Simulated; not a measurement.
# CdS seen along its three axes

Greenockite (CdS), hexagonal, space group P6₃mc (No. 186); a = 4.144 Å and c = 6.737 Å. This is the relaxed structure, by r²SCAN with rVV10 dispersion.

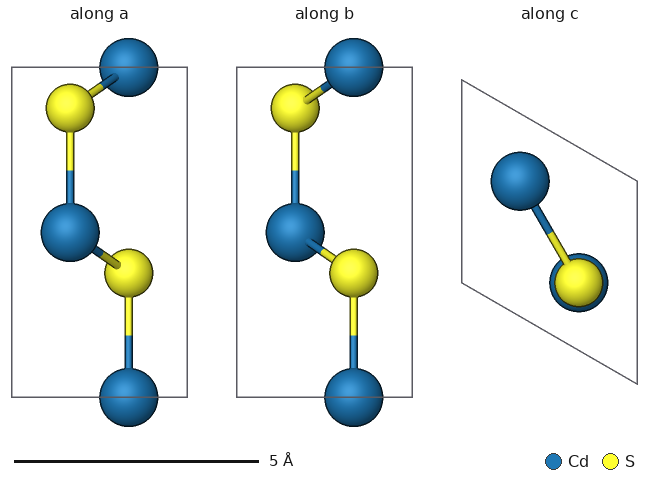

Down c the outline of the cell is a rhombus with angles of 60° and 120°, 4.14 Å on a side. The other two views show the cell's height c = 6.74 Å.

Atoms that lie behind one another merge in such a view: the 5 balls drawn show at 5 places down a, 5 places down b and 2 places down c.

Measured cost: 18 s on 4 threads of Arm Neoverse V2, shared host (cell relaxation, r2SCAN+rVV10, CdS, 4 atoms, k-mesh 6×6×4, cutoff 500 eV).
